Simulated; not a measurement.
**Sr2Mg(001) (Immm bulk, the cell from a database of computed structures, not from a measurement, 6 atomic planes (those closer than 0.6 Å count as one), 12 Å, Sr-terminated): images, spectra and barriers**

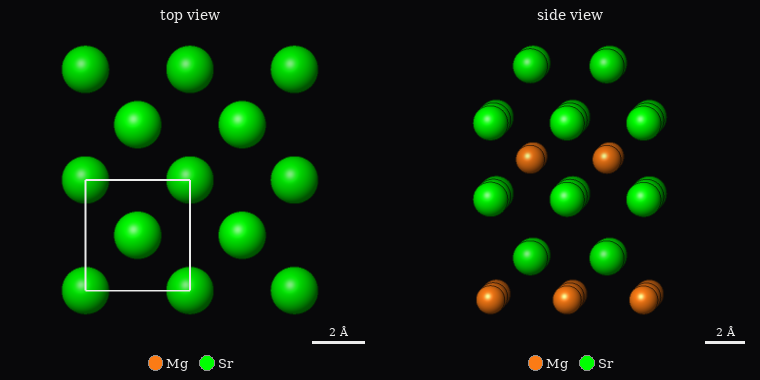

The relaxed structure from above and from the side.

Theory: DFT PBEsol, scalar-relativistic, plane waves, PAW. Cutoff 420 eV, 18 × 17 k-points, Gaussian smearing 0.1 eV, dipole correction. The slab is a cut without reconstruction beyond its cell, at the source's lattice constants, with its lower half held fixed and the rest relaxed. No spin polarisation. The run warns that the functional's potential is rough in the thin density of the vacuum, where the tip is; weak contrasts and barriers may feel it.

Images follow the Tersoff–Hamann model: the current is the local density of the sample's states between the Fermi level and the bias, at the tip's centre. Bias windows are sharp sums over the levels of the k mesh.

Input file:

```yaml
crystal:
  lattice:
    - [4.030718, 0.0, 0.0]
    - [0.0, 4.265996, 0.0]
    - [0.0, 0.0, 30.7069161755]
  atoms:
    - { symbol: Mg, position: [0.0, 0.0, 0.2930935802] }
    - { symbol: Sr, position: [0.5, 0.5, 0.3623604502] }
    - { symbol: Sr, position: [0.0, 0.0, 0.46536657] }
    - { symbol: Mg, position: [0.5, 0.5, 0.5313927719] }
    - { symbol: Sr, position: [0.0, 0.0, 0.5962042205] }
    - { symbol: Sr, position: [0.5, 0.5, 0.6916740055] }
basis:
  ecutwfc: 420
  fft_grid_basis: typed
kpoints:
  mp_grid: { grid: [18, 17, 1] }
hamiltonian:
  xc: pbesol
scf:
  occupations: { method: gaussian, width: 0.1 }
output:
  forces: true
  eigenvalues: true
  band_densities:
    - { e_range: [-2.0, -1.0] }
    - { e_range: [-1.0, -0.5] }
    - { e_range: [-0.5, -0.25] }
    - { e_range: [-0.25, 0.0] }
    - { e_range: [0.0, 0.25] }
    - { e_range: [0.25, 0.5] }
    - { e_range: [0.5, 1.0] }
    - { e_range: [1.0, 1.5] }
  band_residual_tolerance: 1.0e-05
  write_potential: true
  elf: true
  write_density: true
  volumetric_format: npy
efield:
  axis: 3
  dipole_correction: true
  ramp_width: 0.04
checkpoint:
  read: start.run
  write: ck
  compress: false
  write_wavefunctions: false
  write_every: 100000
```

Run with:

```sh
dft run input.yaml --threads 1 --pin off --max-ram 2211MiB --backend cpu --events-out ev --progress --plain --runs-dir out
```

Run time of this step alone (it restarts from the relaxed density): 6.1 min on 1 thread of Arm Neoverse V2, on a shared host, peak memory 1.7 GiB.

## 1. One image

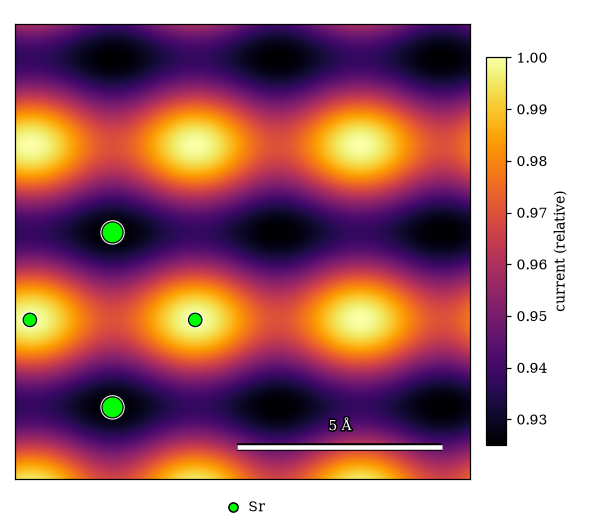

Constant-height image 4.5 Å above the topmost atom of this surface, sample bias −0.50 V. The atoms seen from above are drawn over one corner (deeper ones smaller).

Q: Which atoms or sites appear bright, which dark, and how strong is the contrast?

A: The brightest spots lie over the sites above the Sr atoms 2.9 Å below the top plane; the darkest points are over the top Sr atoms. The brightest point carries 1.1 times the current of the darkest. So weak a contrast (1.08 times) depends on the k-mesh and on the tip.

## 2. Approach curves

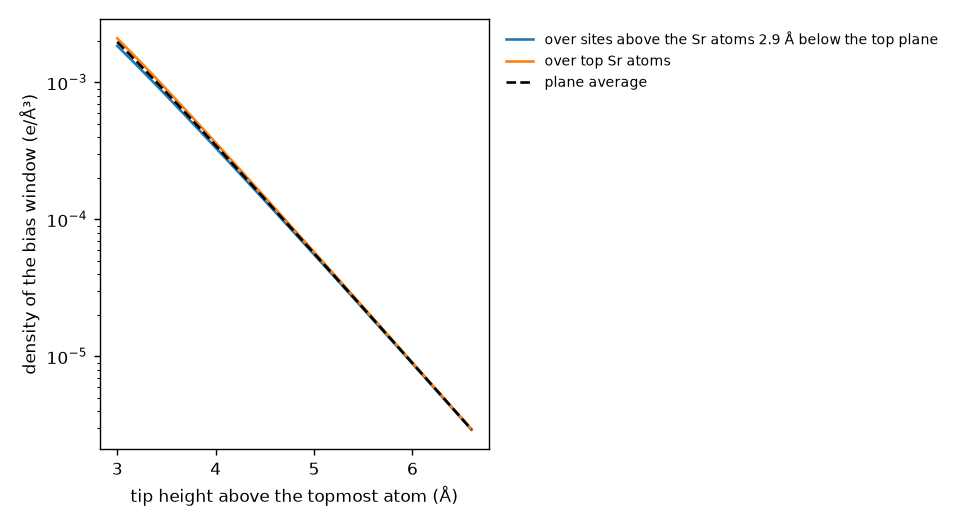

Approach curves over this surface at a sample bias of −2.00 V.

Q: How fast does the current decay, and what apparent barrier height does that imply?

A: Near 4 Å the plane average falls as exp(−1.79 z/Å), a factor of 6 per ångström, which gives an apparent barrier of 3.1 eV (0.952 eV Å² times the slope squared). The vacuum level lies 2.59 eV above zero bias. The apparent barrier is above 2.59 eV. At 4 Å the 0.25 eV of states nearest the highest filled state carry 31 % of the density.

## 3. Barrier map

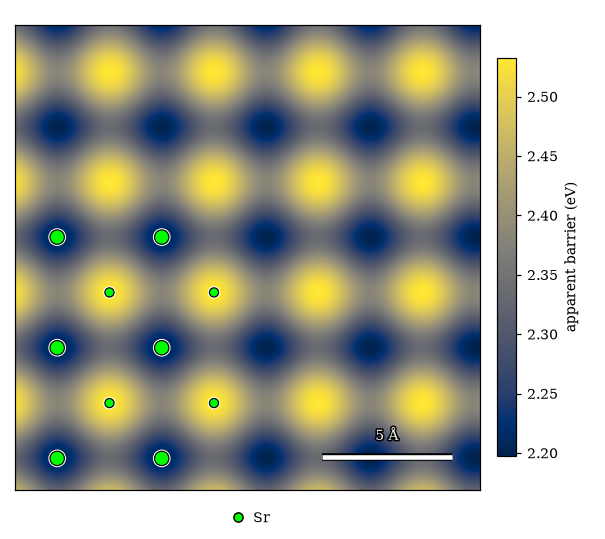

Map of the apparent barrier height, 0.952 eV Å² × (d ln I/dz)², 4.2 Å above this surface at −0.25 V; lighter colours are higher.

Q: Where is the apparent barrier highest and lowest, and over what range?

A: It is highest, 2.5 eV, over the sites above the Sr atoms 2.9 Å below the top plane, and lowest, 2.2 eV, over the top Sr atoms. The vacuum level lies 2.59 eV above zero bias.

## 4. Bias series

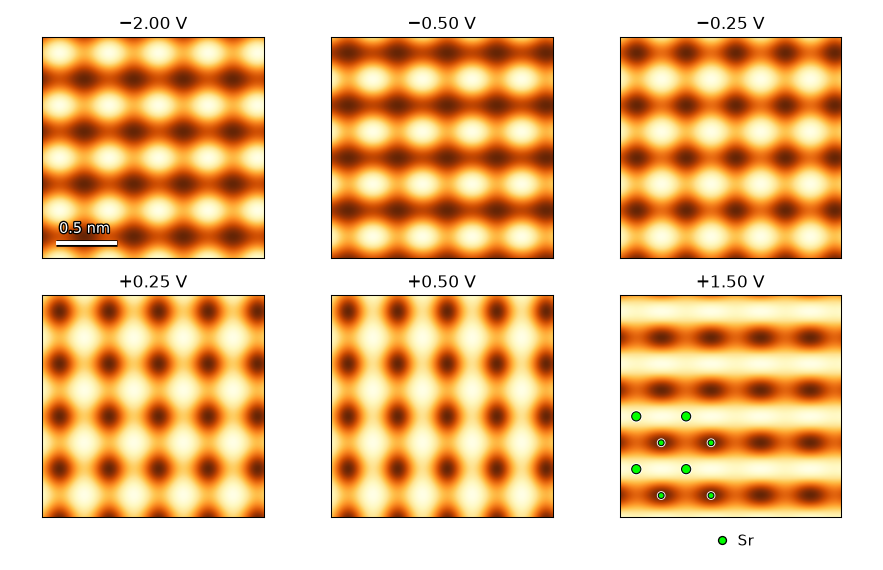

Constant-current images of this surface at 6 sample biases, each on its own colour scale; the last has the atoms seen from above drawn over one corner (deeper ones smaller).

Q: How do the images change with bias?

A:
| bias | set point (e/Å³) | corrugation | brightest over |
| --- | --- | --- | --- |
| −2.00 V | 3.5 × 10⁻⁴ | 5 pm | top Sr atoms |
| −0.50 V | 1.6 × 10⁻⁴ | 6 pm | sites above the Sr atoms 2.9 Å below the top plane |
| −0.25 V | 1.1 × 10⁻⁴ | 13 pm | sites above the Sr atoms 2.9 Å below the top plane |
| +0.25 V | 1.8 × 10⁻⁴ | 20 pm | sites above the Sr atoms 2.9 Å below the top plane |
| +0.50 V | 5.4 × 10⁻⁴ | 21 pm | sites above the Sr atoms 2.9 Å below the top plane |
| +1.50 V | 2.7 × 10⁻³ | 12 pm | points 2.0 Å to the side of the top Sr atoms |

The slab has states at the Fermi level, so this model gives a current down to small biases. Its work function (top face) is 2.59 eV.

The weakest contrasts here depend on the k mesh and on the tip.
